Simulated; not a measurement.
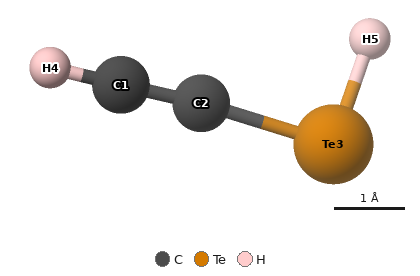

*The input geometry (ball-and-stick view, seen at a tilt; atoms are numbered from 1 in the order of the input).*

# Single-point calculation, with input and output: C$_{2}$H$_{2}$Te

- system: C$_{2}$H$_{2}$Te
- method: RHF-CCSD(T), frozen core/def2-TZVPP

The geometry is a minimum found at another level. The geometry comes from this level: PBE0-D4/def2-TZVP.

**Input file**
```yaml
crystal:
  periodic: [false, false, false]
  atoms:
    - {symbol: C, position_ang: [-0.757761, -1.092481, 0.392805]}
    - {symbol: C, position_ang: [0.084614, -0.285338, 0.092027]}
    - {symbol: Te, position_ang: [1.601687, 0.959978, -0.380172]}
    - {symbol: H, position_ang: [-1.512481, -1.796605, 0.655961]}
    - {symbol: H, position_ang: [0.583941, 2.214436, -0.760621]}
basis:
  gaussian: {orbitals: def2-TZVPP}
correlation: {method: ccsd_t}
```

Launched with:
```bash
dft run in.yaml --threads 2 --pin off --events-out ev --progress --plain --max-ram 4352MiB
```

**Output**
```
Functional definition: HF
  name "HF"
  cite "Fock, Z. Phys. 61, 126 (1930) doi:10.1007/BF01340294"
  parent pbe
  exchange = exact_x
  correlation = 0
1016 factors; integrals over basis functions are off by at most 7.9e-4 eV
mean field evaluation 1: about -9353.8597 eV, gradient 2.8e1 eV
mean field evaluation 2: about -9354.1084 eV, gradient 2.8e1 eV
mean field evaluation 4: about -9356.4921 eV, gradient 3.1e0 eV
mean field evaluation 8: about -9356.5353 eV, gradient 3.9e-1 eV
mean field evaluation 16: about -9353.8590 eV, gradient 2.8e1 eV
mean field evaluation 32: about -9346.4566 eV, gradient 5.9e0 eV
mean field -9356.53594138 eV, -343.8463537580 hartree, gradient 6.2e-6 eV, S^2 0.000000; 1 other end points of the search recorded, 0 dependent functions left out
6 core orbitals not correlated: weight in the atoms' cores, before any rotation towards them, 1.000 or more for the frozen orbitals, at most 0.000 for the correlated occupied ones
reference -9356.53594138 eV, -343.8463537580 hartree; 13, 13 occupied and 121, 121 virtual orbitals, 1016 factors
second order -20.88063652 eV of doubles, -0.00000000 eV of singles
cycle   1  -19.87801784 eV  change     1.0e0 eV  update   1.1e-1
cycle   2  -20.45725433 eV  change   -5.8e-1 eV  update   3.2e-2
cycle   3  -20.54437202 eV  change   -8.7e-2 eV  update   1.5e-2
cycle   4  -20.53468183 eV  change    9.7e-3 eV  update   4.3e-3
cycle   5  -20.53821899 eV  change   -3.5e-3 eV  update   1.8e-3
cycle   6  -20.53986515 eV  change   -1.6e-3 eV  update   4.6e-4
cycle   7  -20.53966832 eV  change    2.0e-4 eV  update   1.5e-4
cycle   8  -20.53962387 eV  change    4.4e-5 eV  update   5.1e-5
cycle   9  -20.53966622 eV  change   -4.2e-5 eV  update   2.0e-5
cycle  10  -20.53964946 eV  change    1.7e-5 eV  update   7.7e-6
```

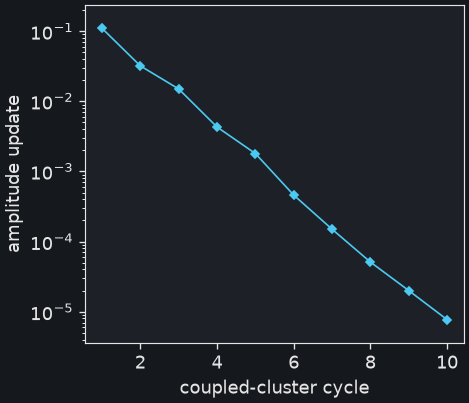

*Convergence of the coupled-cluster equations: amplitude update against the coupled-cluster cycle.*

The residual falls at every step.

```
perturbative correction -0.77473211 eV, -0.0284708801 hartree
Total energy: -9377.85032296 eV, -344.6296428335 hartree
```

**Summary**

| quantity | value |
| --- | --- |
| outcome | converged |
| total energy | −9377.8503 eV |
| mean-field energy | −9356.5359 eV |
| CCSD correlation | −20.5396 eV |
| (T) correction | −0.7747 eV |
| T1 diagnostic | 0.012 |
| SCF solution under orbital rotations | stable |
| hardware | 2 threads of Intel Xeon, 31 GiB of memory available, shared host |
| wall time | 9 s (CPU time 17 s) |
| peak memory | 1 GiB |
